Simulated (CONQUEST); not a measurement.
# Band-structure run, with input and output: ScSi$_{2}$

The run: band-structure run of ScSi$_{2}$ (P6/mmm, 6 atoms in the cell). Method and program: Kohn-Sham DFT of a periodic cell, LDA, PseudoDojo NC LDA, no spin polarisation (CONQUEST 1.3).

The structure derives from an entry of the Crystallography Open Database. It belongs to a series of runs on one base structure; here: volume scaled by 1.04.

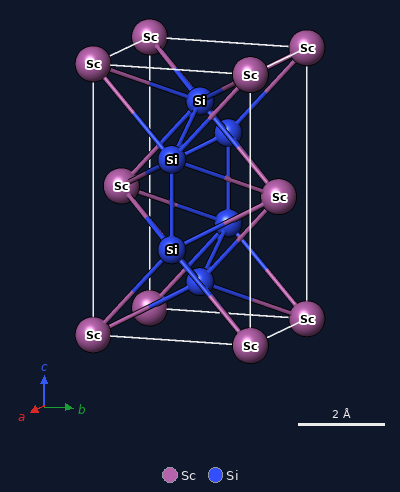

The structure as given in the input (ball-and-stick view of the cell of the calculation, seen slightly off an axis).

**Input**
```
IO.Title ScSi2
IO.Coordinates coords.dat
IO.FractionalAtomicCoords F
IO.Iprint 2
IO.Iprint_init 1
General.NumberOfSpecies 2
General.PseudopotentialType hamann
AtomMove.TypeOfRun static
AtomMove.FullStress T
Grid.GridCutoff 100
DM.SolutionMethod diagon
Diag.MPMesh F
Diag.kT 0.00367493
minE.SCTolerance 1e-6
SC.MaxIters 100
minE.SelfConsistent F
General.LoadRho T
Diag.KspaceLines T
Diag.NumKptLines 12
Diag.NumKpts 6
IO.writeDOS T
%block ChemicalSpeciesLabel
1 44.960 Sc
2 28.090 Si
%endblock
%block Diag.KpointLines
0.000000 0.000000 0.000000
0.500000 0.000000 0.000000
0.500000 0.000000 0.000000
0.500000 0.500000 0.000000
0.500000 0.500000 0.000000
0.000000 0.500000 0.000000
0.000000 0.500000 0.000000
0.000000 0.000000 0.000000
0.000000 0.000000 0.000000
0.000000 0.000000 0.500000
0.000000 0.000000 0.500000
0.500000 0.000000 0.500000
0.500000 0.000000 0.500000
0.500000 0.500000 0.500000
0.500000 0.500000 0.500000
0.000000 0.500000 0.500000
0.000000 0.500000 0.500000
0.000000 0.000000 0.500000
0.000000 0.500000 0.000000
0.000000 0.500000 0.500000
0.500000 0.000000 0.500000
0.500000 0.000000 0.000000
0.500000 0.500000 0.000000
0.500000 0.500000 0.500000
%endblock
```

Machine: 1 thread of Intel Xeon (Granite Rapids), 64 GiB of memory available, shared host.

Run as:
```bash
Conquest (self-consistent run, then this one in the same folder)
```

**Output**
```
Simulation cell dimensions:     7.0074 a0 x     7.4095 a0 x    12.1372 a0

      Atomic coordinates (a0)
         Atom         X         Y         Z  Species
            1    0.0000    0.0000    0.0000        1
            2    3.5037    0.0000    6.0686        1
            3    0.0000    3.7047    4.0457        2
            4    3.5037    3.7047   10.1143        2
            5    0.0000    3.7047    8.0915        2
            6    3.5037    3.7047    2.0229        2
    Using
        This calculation includes non-local pseudopotentials,
         with a maximum core radius of      8.02338350

    Job title: ScSi2
    Job to be run: static calculation

    Ground state search:
      Support functions represented with PAO basis
      1:1 PAO to SF mapping
      Non-spin-polarised electrons
      Solving for the K matrix using diagonalisation
      Using Fermi-Dirac smearing

    Integration grid size:     32 x   36 x   60

    Integration grid spacing:  0.219 a0 x 0.206 a0 x 0.202 a0

    Number of species:  2
    --------------------------------------------------------
    |   #  mass (au)  Charge (e)  SF Rad (a0)  NSF  Label  |
    --------------------------------------------------------
    |   1     44.960      11.000        8.321   13  Sc     |
    |   2     28.090       4.000        7.883    9  Si     |
    --------------------------------------------------------

    LibXC version:  6. 2. 2
    Using the LDA functional Slater exchange
    Using the LDA functional Perdew & Wang

           radial cut-off to be used is taken to be max PAO cut-off radius for this species:    8.023384

           greatest ang. mom. for making density from PAOs:  2

           radial cut-off to be used is taken to be max PAO cut-off radius for this species:    7.648730

           greatest ang. mom. for making density from PAOs:  2
    Minimum blocs/proc is     1080. Maximum blocs/proc is     1080
    set_atom_dens: In set_atomic_density, electrons :      38.000000000000
 matrix_size & matrix_size_padH =           62          62

    Screened ion int: energy:     -82.313860654092 Ha

          Harris-Foulkes Energy            :      -113.757810277842822 Ha
          GroundState Energy (E-(1/2)TS)   :      -113.759229424365159 Ha
          Free Energy (E-TS)               :      -113.760648570887497 Ha
          DFT Total Energy                 :      -113.874341239715335 Ha
          Total number of electrons        :        38.000041096812559
      | Number of electrons      =        38.000041
      |* band energy as 2Tr[K.H] =       -32.801211826783344 Ha
      |  screened ion-ion energy =       -82.313860654091542 Ha
      |  Ha correction           =         0.621595675025863 Ha
      |  XC correction           =         0.735666528006200 Ha
      | GS Energy as E-(1/2)TS   =      -113.759229424365159 Ha
      | Free Energy as E-TS      =      -113.760648570887497 Ha
      |* Harris-Foulkes energy   =      -113.757810277842822 Ha
      |* DFT total energy        =      -113.874341239715335 Ha
      |  estimated accuracy      =         0.116530961872513 Ha
    get_E_and_F: Change in energy during last step of electronic optimisation:  0.00000E+00

    BIBLIOGRAPHY: Please consider citing the following references in the conquest.bib file

    CONQUEST:         Bowler2002pt, Miyazaki2004, Nakata2020
    Basis:            Bowler2019
    DM:               Bowler:2006xr
    Pseudopotentials: Hamann2013, Bowler2019
    XC references from LibXC:
      P. A. M. Dirac.,  Math. Proc. Cambridge Philos. Soc. 26, 376 (1930)
```

**File coords.dat**
```
    7.0074132854     0.0000000000     0.0000000000
    0.0000000000     7.4094779824     0.0000000000
    0.0000000000     0.0000000000    12.1371958404
6
  0.0000000000   0.0000000000   0.0000000000 1 T T T
  3.5037066427   0.0000000000   6.0685979202 1 T T T
  0.0000000000   3.7047389912   4.0457319428 2 T T T
  3.5037066427   3.7047389912  10.1143298629 2 T T T
  0.0000000000   3.7047389912   8.0914638976 2 T T T
  3.5037066427   3.7047389912   2.0228659774 2 T T T
```

**Summary**

```csv
quantity,value
outcome,converged
space group (tolerance 0.01 Å),P6/mmm (191)
electrons treated,38
Fermi energy of the self-consistent step,−6.194 eV
gap on the band path,0.00 eV
wall time,5.9 s
peak memory,0.35 GiB
```

Points of doubt noted for this run: small atomic basis.
